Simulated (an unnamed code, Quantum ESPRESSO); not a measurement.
# MgTe: heat capacity C_V against temperature, fitted and tested on a withheld row

System: MgTe, 1 Mg and 1 Te in the cell, space group F-43m. Cell as run: a = 4.600, b = 4.600, c = 4.600 Å, angles 60.0, 60.0, 60.0°, 2 atoms.

Method: DFT PBE, scalar-relativistic, plane waves, SSSP efficiency pseudopotentials (Quantum ESPRESSO 7.5). Settings shared by all rows: cutoff 60 Ry, 6×6×6 k-mesh, fixed occupations, 2×2×2 q-mesh, acoustic sum rule “simple”, DOS mesh 12×12×12. QE SSSP and the unnamed code, PAW differ by 0.7 cm⁻¹ in the root mean square and by 1.3 cm⁻¹ at most, 0.5 % of the highest mode compared (acoustic modes at Γ left out; ph.x's values are those before the sum rule); the two use different potentials, and the cell was not relaxed for the second set. These are harmonic frequencies at zero temperature: anharmonic shifts and linewidths and thermal expansion are left out. Spin-orbit coupling is left out, which can matter for the heavy elements here. The unnamed code's log warns that force constants on this k mesh are to be taken as unconverged, an error that the frequencies of both programs share.

Harmonic thermodynamic functions per atom, summed over the density of states scaled to three modes an atom; melting is ignored.

Computed values, one withheld:

```tsv
temperature (K)	heat capacity C_V (J/mol-atom/K)
0	0.00
50	9.68
100	16.50
200	22.00
300	23.54
400	24.13
500	?
600	24.58
700	24.67
800	24.74
900	24.78
1000	24.81
```

Q: Choose a law, fit it, and give the withheld heat capacity C_V (temperature = 500 K).

**Law.** At high temperature the harmonic heat capacity approaches 3R as C_V = 3R (1 − Θ²/20T² + b/T⁴), a parabola in 1/T², with Θ the second-moment Debye temperature. Only rows above 0.85 × 3R are used. In symbols, C_V = c0 + c1 w + c2 w², w = 10⁴/T², with heat capacity C_V in J/mol-atom/K.

**Fit.** Least squares on 8 rows gives c0 = 24.9437, c1 = -13.3555 and c2 = 6.327.

```tsv
temperature (K)	w	computed	fit	computed − fit
200	0.25	22.00	22.000	0.000
300	0.11111	23.54	23.538	0.002
400	0.0625	24.13	24.134	-0.004
600	0.027778	24.58	24.578	0.002
700	0.020408	24.67	24.674	-0.004
800	0.015625	24.74	24.737	0.003
900	0.012346	24.78	24.780	0.000
1000	0.01	24.81	24.811	-0.001
```

The intercept, 24.94, stands against 3R = 24.94 J/(mol K). From the linear term, Θ = √(−20 × 10⁴ c1 / c0) = 327 K.

**Prediction.** At temperature = 500 K, w = 0.04, so the law predicts 24.420 J/mol-atom/K. The computed value is 24.42 J/mol-atom/K, within one unit of its last digit of the prediction. The row lies between fitted rows, so this is an interpolation. The miss is of the size of the rounding of the printed values.

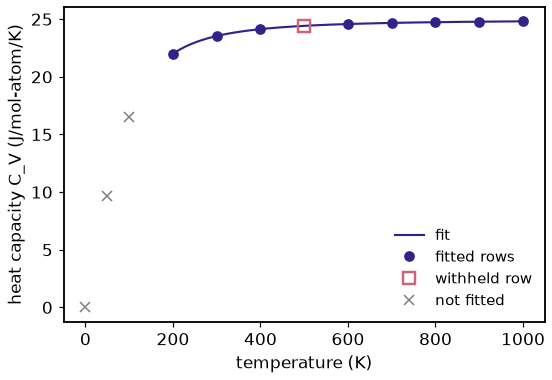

The rows, the fitted law and the withheld row.

Measured cost of this study's runs, whether or not they are used above (PBE, MgTe, 2 atoms, k-mesh 6×6×6, cutoff 60 Ry), on shared hosts:

| program | run | q-mesh | hardware | wall time |
| --- | --- | --- | --- | --- |
| Quantum ESPRESSO's pw.x | SCF | – | 4 MPI ranks of Arm Neoverse V1 | 6.8 s |
| Quantum ESPRESSO's ph.x | phonons by linear response | 2×2×2 | 4 MPI ranks of Arm Neoverse V1 | 4 min |
| Quantum ESPRESSO's matdyn.x | phonon density of states | 2×2×2 | 1 thread of Arm Neoverse V1 | 4.2 s |

Each time is that of one step. Some steps read the files of earlier runs, which need not all be listed here.

[Host names and launcher messages were left out of these logs when they were recorded.]

[Logs are printed without paths, hosts, clocks, repeated set-up lines and the standing remarks that a program may print on its own settings, such as how far it seeks lower states.]

[Hosts, paths, dates, database ids (printed as entryN), source tags and the programs' standing remarks are cut or masked in the printed files.]
